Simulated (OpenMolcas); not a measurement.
Run report: Ni³⁺, multiconfigurational calculation

System: Ni³⁺, among 6 point charges of −1.6 e at 1.81 Å, trigonal prism (D3h), axial distortion 1.16, whose field is part of the energies.
Method: state-averaged CASSCF, active space 7 electrons in the shell 3d, basis ANO-RCC-VDZP, DKH2 scalar Hamiltonian, spin-orbit coupling by RASSI with atomic mean-field integrals (OpenMolcas).

### Input file
```
&GATEWAY
Coord
1

Ni 0.0 0.0 0.0
Basis=ANO-RCC-VDZP
Group=NoSym
NoMove
AngMom=0.0 0.0 0.0
AMFI
XField
6 Angstrom 0
1.517236 0.000000 0.986962 -1.600000
-0.758618 1.313965 0.986962 -1.600000
-0.758618 -1.313965 0.986962 -1.600000
1.517236 0.000000 -0.986962 -1.600000
-0.758618 1.313965 -0.986962 -1.600000
-0.758618 -1.313965 -0.986962 -1.600000
&SEWARD
&RASSCF
FileOrb=start.orb
Symmetry=1
Spin=4
nActEl=7 0 0
Inactive=9
Ras2=5
CIRoot=10 10 1
SDav=10
CIMx=300
Iter=120 100
PrWF=0.3
OrbListing=Nothing
MaxOrb=0
>>> COPY $Project.JobIph JOB001
&RASSCF
FileOrb=start.orb
Symmetry=1
Spin=2
nActEl=7 0 0
Inactive=9
Ras2=5
CIRoot=40 40 1
SDav=40
CIMx=300
Iter=120 100
PrWF=0.3
OrbListing=Nothing
MaxOrb=0
>>> COPY $Project.JobIph JOB002
&RASSI
NrOfJobIphs=2 10 40
1 2 3 4 5 6 7 8 9 10
1 2 3 4 5 6 7 8 9 10 11 12 13 14 15 16 17 18 19 20 21 22 23 24 25 26 27
28 29 30 31 32 33 34 35 36 37 38 39 40
IphNames
JOB001
JOB002
EJob
SpinOrbit
DIPRint=1.0
SOCoupling=1000.0
Subsets=2
Property=9
'ANGMOM' 1 'ANGMOM' 2 'ANGMOM' 3 'MLTPL  1' 1 'MLTPL  1' 2 'MLTPL  1' 3
'AMFI' 1 'AMFI' 2 'AMFI' 3
SOProperty=3
'ANGMOM' 1 'ANGMOM' 2 'ANGMOM' 3
```

The file start.orb holds starting orbitals from an earlier step. A driver script formed the levels outside the program, from RASSI's spin-orbit matrix and the active-space energies, averaged over the components of each term or state.

Run as:
```bash
OMP_NUM_THREADS=1 MOLCAS_MEM=1689 MOLCAS_PROJECT=a pymolcas a.inp > a.log  # once for each step of the input, in one work folder
```

### The program's output (extracts)
```
--- SEWARD ---
Basis set label: NI.ANO-RCC...5S4P2D1F.

      Electronic valence basis set:
      ------------------
      Associated Effective Charge  28.000000 au
      Associated Actual Charge     28.000000 au
      Nuclear Model: Point charge

      Shell  nPrim  nBasis  Cartesian Spherical Contaminant
         s      21       5        X
         p      15       4        X
         d      10       2                 X
         f       6       1                 X
                  Relativistic Douglas-Kroll-Hess integrals:
                    - DKH order of Hamiltonian: 2
                    - DKH order of Properties : 0
                  Atomic mean-field integrals
--- RASSCF ---
Wave function specifications:
      -----------------------------

      Number of closed shell electrons          18
      Number of electrons in active shells       7
      Max number of holes in RAS1 space          0
      Max nr of electrons in RAS3 space          0
      Number of inactive orbitals                9
      Number of active orbitals                  5
      Number of secondary orbitals              20
      Spin quantum number                      1.5
      State symmetry                             1
Orbital specifications:
      -----------------------

      Symmetry species                           1
                                                 a
      Frozen orbitals                            0
      Inactive orbitals                          9
      Active orbitals                            5
      RAS1 orbitals                              0
      RAS2 orbitals                              5
      RAS3 orbitals                              0
      Secondary orbitals                        20
      Deleted orbitals                           0
      Number of basis functions                 34
      Number of CSFs                            10
      Number of root(s) required                10
      Iter CI   SX   CI       RASSCF       Energy    max ROT     max BLB   max BLB  Level Ln srch  Step   QN
          iter iter root      energy       change     param      element    value   shift minimum  type update
 Nr of preliminary CI iterations:   1
      Total energies have been shifted. Add                -1000.00 au
        1   1    7    0  -524.96103038    0.00E+00  -1.60E-01*  11  24 1  6.27E-01*  0.00   0.00    SX    NO
        2   1    8    0  -525.26424048   -3.03E-01* -7.26E-02    9  22 1  4.29E-01*  0.34   0.00    SX    NO
        3   1    8    0  -525.32548930   -6.12E-02* -4.75E-02    8  21 1 -1.85E-01*  0.04   0.00    SX    NO
        4   1    8    0  -525.33752104   -1.20E-02* -3.39E-02    9  22 1  1.39E-01*  0.22   0.00    SX    NO
        5   1    8    0  -525.34535208   -7.83E-03* -1.30E-02    8  21 1 -9.43E-02*  0.09   0.60    QN   YES
        6   1    6    0  -525.35145544   -6.10E-03* -3.08E-04    8  21 1 -3.41E-03*  0.14   1.03    QN   YES
        7   1    5    0  -525.35146036   -4.93E-06* -9.07E-05    8  21 1 -2.20E-04*  0.14   1.06    QN   YES
        8   1    5    0  -525.35146043   -6.78E-08* -2.10E-05   14  20 1 -3.59E-05   0.14   1.19    QN   YES
        9   1    3    0  -525.35146043   -2.98E-09  -9.48E-07    9  22 1  7.38E-06   0.14   1.04    QN   YES
      Convergence after  9 iterations
       10   1    3    0  -525.35146043   -2.23E-11  -9.48E-07    9  22 1  1.00E-06   0.14   1.04    QN   YES
      Natural orbitals and occupation numbers for root  1
      sym 1:   2.000000   1.000000   2.000000   1.000000   1.000000
      Natural orbitals and occupation numbers for root  2
      sym 1:   1.000000   1.000000   2.000000   1.000000   2.000000
      Natural orbitals and occupation numbers for root  3
      sym 1:   1.000000   1.733499   1.733499   1.266501   1.266501
::    RASSCF root number  1 Total energy:  -1525.38888073
::    RASSCF root number  2 Total energy:  -1525.38888073
::    RASSCF root number  3 Total energy:  -1525.38044488
::    RASSCF root number  4 Total energy:  -1525.38044487
::    RASSCF root number  5 Total energy:  -1525.37492099
::    RASSCF root number  6 Total energy:  -1525.37491543
::    RASSCF root number  7 Total energy:  -1525.37416752
::    RASSCF root number  8 Total energy:  -1525.28612436
::    RASSCF root number  9 Total energy:  -1525.28612436
::    RASSCF root number 10 Total energy:  -1525.27970049
--- RASSCF ---
Wave function specifications:
      -----------------------------

      Number of closed shell electrons          18
      Number of electrons in active shells       7
      Max number of holes in RAS1 space          0
      Max nr of electrons in RAS3 space          0
      Number of inactive orbitals                9
      Number of active orbitals                  5
      Number of secondary orbitals              20
      Spin quantum number                      0.5
      State symmetry                             1
Orbital specifications:
      -----------------------

      Symmetry species                           1
                                                 a
      Frozen orbitals                            0
      Inactive orbitals                          9
      Active orbitals                            5
      RAS1 orbitals                              0
      RAS2 orbitals                              5
      RAS3 orbitals                              0
      Secondary orbitals                        20
      Deleted orbitals                           0
      Number of basis functions                 34
      Number of CSFs                            40
      Number of root(s) required                40
      Iter CI   SX   CI       RASSCF       Energy    max ROT     max BLB   max BLB  Level Ln srch  Step   QN
          iter iter root      energy       change     param      element    value   shift minimum  type update
 Nr of preliminary CI iterations:   1
      Total energies have been shifted. Add                -1000.00 au
        1   1    7    0  -525.21240541    0.00E+00   5.81E-03   12  25 1 -1.75E-02*  0.14   0.00    SX    NO
        2   1    7    0  -525.21267695   -2.72E-04* -3.04E-03    9  21 1 -1.60E-02*  0.13   0.00    SX    NO
        3   1    7    0  -525.21273859   -6.16E-05* -2.41E-03    8  20 1  8.89E-03*  0.14   0.00    SX    NO
        4   1    7    0  -525.21276936   -3.08E-05* -1.71E-03    8  20 1 -6.92E-03*  0.13   0.00    SX    NO
        5   1    7    0  -525.21278515   -1.58E-05* -7.18E-04    8  20 1  4.94E-03*  0.14   0.58    LS   YES
        6   1    5    0  -525.21280292   -1.78E-05*  7.47E-06    8  20 1 -3.77E-05   0.13   1.00    QN   YES
        7   1    4    0  -525.21280292   -2.24E-09   2.23E-06    9  21 1 -9.78E-06   0.13   1.21    QN   YES
      Convergence after  7 iterations
        8   1    4    0  -525.21280292   -8.84E-11   2.23E-06   14  20 1 -3.92E-07   0.13   1.21    QN   YES
      Natural orbitals and occupation numbers for root  1
      sym 1:   1.230393   1.387014   1.773688   1.222171   1.386735
      Natural orbitals and occupation numbers for root  2
      sym 1:   1.386738   1.222171   1.773688   1.230393   1.387011
      Natural orbitals and occupation numbers for root  3
      sym 1:   1.233676   1.738222   1.694105   1.224101   1.109896
::    RASSCF root number  1 Total energy:  -1525.28674986
::    RASSCF root number  2 Total energy:  -1525.28674986
::    RASSCF root number  3 Total energy:  -1525.28530587
::    RASSCF root number  4 Total energy:  -1525.28530587
::    RASSCF root number  5 Total energy:  -1525.28472955
::    RASSCF root number  6 Total energy:  -1525.28472955
::    RASSCF root number  7 Total energy:  -1525.28452568
::    RASSCF root number  8 Total energy:  -1525.28305106
::    RASSCF root number  9 Total energy:  -1525.28293897
::    RASSCF root number 10 Total energy:  -1525.25903187
::    RASSCF root number 11 Total energy:  -1525.25903187
::    RASSCF root number 12 Total energy:  -1525.25682680
::    RASSCF root number 13 Total energy:  -1525.25331252
::    RASSCF root number 14 Total energy:  -1525.25331252
::    RASSCF root number 15 Total energy:  -1525.25063160
::    RASSCF root number 16 Total energy:  -1525.25063160
::    RASSCF root number 17 Total energy:  -1525.24995975
::    RASSCF root number 18 Total energy:  -1525.24995975
::    RASSCF root number 19 Total energy:  -1525.24966142
::    RASSCF root number 20 Total energy:  -1525.24966142
::    RASSCF root number 21 Total energy:  -1525.24870467
::    RASSCF root number 22 Total energy:  -1525.24865388
::    RASSCF root number 23 Total energy:  -1525.24718110
::    RASSCF root number 24 Total energy:  -1525.23992426
::    RASSCF root number 25 Total energy:  -1525.23992425
::    RASSCF root number 26 Total energy:  -1525.23958714
::    RASSCF root number 27 Total energy:  -1525.23494054
::    RASSCF root number 28 Total energy:  -1525.23494054
::    RASSCF root number 29 Total energy:  -1525.15703350
::    RASSCF root number 30 Total energy:  -1525.15703350
--- RASSI ---
SPIN-FREE ENERGIES:
  (Shifted by EMIN (a.u.) =      -1525.3888807319)

 SF State       Relative EMIN(au)   Rel lowest level(eV)    D:o, cm**(-1)      L_eff

     1             0.0000000000        0.0000000000              0.0000         3.0
     2             0.0000000000        0.0000000000              0.0000         3.0
     3             0.0084358568        0.2295513576           1851.4566         3.0
     4             0.0084358577        0.2295513825           1851.4568         3.0
     5             0.0139597435        0.3798639721           3063.8096         3.0
     6             0.0139653025        0.3800152405           3065.0296         3.0
     7             0.0147132129        0.4003669182           3229.1770         3.0
    11             0.1021308755        2.7791227009          22415.1363         4.0
    12             0.1021308755        2.7791227009          22415.1363         4.0
     8             0.1027563747        2.7961434007          22552.4175         1.0
     9             0.1027563759        2.7961434337          22552.4177         1.0
    13             0.1035748621        2.8184155770          22732.0547         4.0
    14             0.1035748621        2.8184155770          22732.0547         4.0
    15             0.1041511803        2.8340979952          22858.5419         4.0
    16             0.1041511803        2.8340979952          22858.5419         4.0
    17             0.1043550514        2.8396456100          22903.2864         4.0
    18             0.1058296715        2.8797720677          23226.9281         4.0
    19             0.1059417582        2.8828221016          23251.5283         4.0
    10             0.1091802466        2.9709458602          23962.2944         1.0
    20             0.1298488665        3.5333676597          28498.5321         5.0
    21             0.1298488665        3.5333676597          28498.5321         5.0
    22             0.1320539270        3.5933704127          28982.4869         3.2
    23             0.1355682077        3.6889988623          29753.7824         2.9
    24             0.1355682077        3.6889988623          29753.7824         2.9
    25             0.1382491289        3.7619504453          30342.1766         4.6
    26             0.1382491289        3.7619504453          30342.1766         4.6
    27             0.1389209793        3.7802324252          30489.6307         3.8
    28             0.1389209793        3.7802324252          30489.6307         3.8
    29             0.1392193112        3.7883504494          30555.1070         5.0
    30             0.1392193112        3.7883504494          30555.1070         5.0
    31             0.1401760586        3.8143848719          30765.0888         5.0
    32             0.1402268520        3.8157670330          30776.2367         5.0
    33             0.1416996345        3.8558434840          31099.4750         3.8
    34             0.1489564766        4.0533122178          32692.1678         2.5
    35             0.1489564776        4.0533122448          32692.1680         2.5
    36             0.1492935956        4.0624856939          32766.1569         2.0
    37             0.1539401966        4.1889261487          33785.9679         2.7
    38             0.1539401966        4.1889261487          33785.9679         2.7
    39             0.2318472290        6.3088844979          50884.5851         3.0
    40             0.2318472290        6.3088844979          50884.5851         3.0
Eigenvalues of complex Hamiltonian:
   -----------------------------------
  (Shifted by EMIN (a.u.) =      -1525.3888807319)

 SO State       Relative EMIN(au)   Rel lowest level(eV)    D:o, cm**(-1)     J-value

     1            -0.0041688473        0.0000000000              0.0000         2.8
     2            -0.0041688473        0.0000000000              0.0000         2.8
     3            -0.0030130667        0.0314503903            253.6645         3.5
     4            -0.0030130667        0.0314503903            253.6645         3.5
     5            -0.0011281985        0.0827402682            667.3453         3.8
     6            -0.0011281985        0.0827402682            667.3453         3.8
     7             0.0015310245        0.1551014110           1250.9772         3.6
     8             0.0015310245        0.1551014110           1250.9772         3.6
     9             0.0068544638        0.2999595743           2419.3371         3.8
    10             0.0068544638        0.2999595743           2419.3371         3.8
    11             0.0075884268        0.3199317259           2580.4234         2.6
    12             0.0075884268        0.3199317259           2580.4234         2.6
    13             0.0076796981        0.3224153448           2600.4551         3.2
    14             0.0076796981        0.3224153448           2600.4551         3.2
    15             0.0083021437        0.3393529533           2737.0662         1.7
    16             0.0083021437        0.3393529533           2737.0662         1.7
    17             0.0101732704        0.3902689043           3147.7310         2.9
    18             0.0101732704        0.3902689043           3147.7310         2.9
    19             0.0124258818        0.4515655812           3642.1220         1.8
    20             0.0124258818        0.4515655812           3642.1220         1.8
    21             0.0160657010        0.5506101082           4440.9700         1.8
    22             0.0160657010        0.5506101082           4440.9700         1.8
    23             0.0161317547        0.5524075224           4455.4671         2.5
    24             0.0161317547        0.5524075224           4455.4671         2.5
    25             0.0178905063        0.6002655907           4841.4685         2.0
    26             0.0178905063        0.6002655907           4841.4685         2.0
    27             0.0193127633        0.6389671761           5153.6178         1.4
    28             0.0193127633        0.6389671761           5153.6178         1.4
    29             0.0989037613        2.8047485645          22621.8228         1.7
    30             0.0989037613        2.8047485645          22621.8228         1.7
    31             0.1007031593        2.8537126767          23016.7450         1.3
    32             0.1007031593        2.8537126767          23016.7450         1.3
    33             0.1008195524        2.8568798961          23042.2903         4.4
    34             0.1008195524        2.8568798961          23042.2903         4.4
    35             0.1011819860        2.8667422143          23121.8353         3.8
    36             0.1011819860        2.8667422143          23121.8353         3.8
    37             0.1013729009        2.8719372744          23163.7363         2.5
    38             0.1013729009        2.8719372744          23163.7363         2.5
    39             0.1020197708        2.8895395017          23305.7078         3.8
    40             0.1020197708        2.8895395017          23305.7078         3.8
    41             0.1020585719        2.8905953318          23314.2237         1.9
Weights of the five most important spin-orbit-free states for each spin-orbit state.

 SO State  Total energy (au)           Spin-free states, spin, and weights
 -------------------------------------------------------------------------------------------------------
    1        -0.004169       1 1.5  0.4864    2 1.5  0.4864    5 1.5  0.0124    6 1.5  0.0124   18 0.5  0.0011
    2        -0.004169       1 1.5  0.4864    2 1.5  0.4864    5 1.5  0.0124    6 1.5  0.0124   18 0.5  0.0011
    3        -0.003013       1 1.5  0.4353    2 1.5  0.4353    3 1.5  0.0529    4 1.5  0.0529    5 1.5  0.0105
    4        -0.003013       1 1.5  0.4353    2 1.5  0.4353    3 1.5  0.0529    4 1.5  0.0529    5 1.5  0.0105
    5        -0.001128       2 1.5  0.3978    1 1.5  0.3978    3 1.5  0.0901    4 1.5  0.0901    7 1.5  0.0103
    6        -0.001128       2 1.5  0.3978    1 1.5  0.3978    3 1.5  0.0901    4 1.5  0.0901    7 1.5  0.0103
    7         0.001531       2 1.5  0.3664    1 1.5  0.3664    3 1.5  0.1167    4 1.5  0.1167    7 1.5  0.0319
    8         0.001531       2 1.5  0.3664    1 1.5  0.3664    3 1.5  0.1167    4 1.5  0.1167    7 1.5  0.0319
    9         0.006854       3 1.5  0.2783    4 1.5  0.2783    7 1.5  0.2666    1 1.5  0.0871    2 1.5  0.0871
   10         0.006854       3 1.5  0.2783    4 1.5  0.2783    7 1.5  0.2666    1 1.5  0.0871    2 1.5  0.0871
   11         0.007588       4 1.5  0.4448    3 1.5  0.4448    2 1.5  0.0490    1 1.5  0.0490    5 1.5  0.0057
   12         0.007588       4 1.5  0.4448    3 1.5  0.4448    2 1.5  0.0490    1 1.5  0.0490    5 1.5  0.0057
```

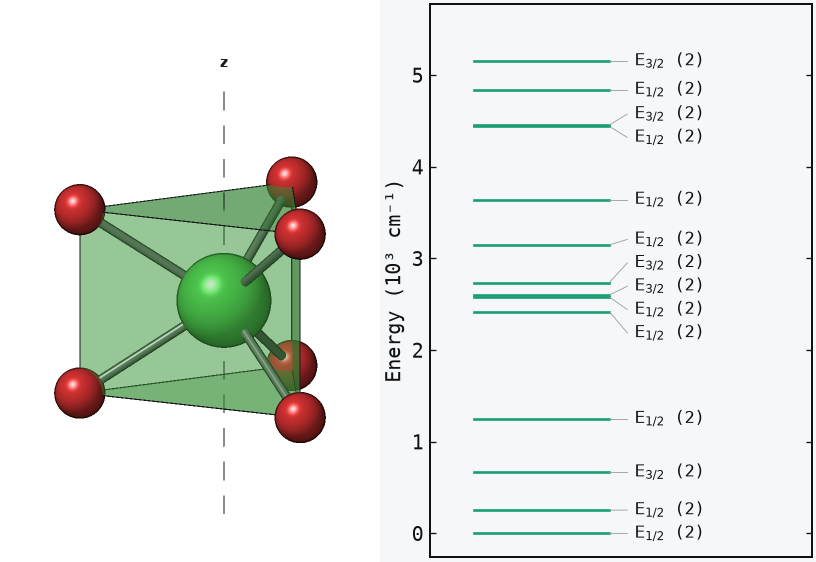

Fig. 1: Ni³⁺ (3d⁷) among 6 point charges of −1.6 e at 1.81 Å, arranged as: trigonal prism (D3h), axial distortion 1.16, with its levels. Labels give the representation in O, Td, D4 or D3 as the site allows (double group for half-integer spin) where it could be assigned and, in brackets, the degeneracy; spin-free states, where drawn, share the zero of the spin-orbit levels. The ground level is E₁/₂, a Kramers doublet, 100 % from states of spin multiplicity 4. Its principal g values are 0.00, 0.00 and 9.94, easy-axis. The next level lies at 254 cm⁻¹ (E₁/₂).

### Results in brief

- outcome: converged
- energy of the lowest spin-free term: −1525.38888 hartree
- energy of the lowest spin-orbit level: −1525.39305 hartree
- largest spread among components of a term: 0.0 cm⁻¹
- hardware: 1 thread of Intel Xeon (Sapphire Rapids), 64 GiB of memory available, shared host
- wall time: 11 s

### Notes

Without dynamic correlation the splittings between terms come out too large, often by 20 to 50 %. Limits: point charges lack covalency, field too small at true ligand charges; small active space favours high spin, ground spin may be wrong.
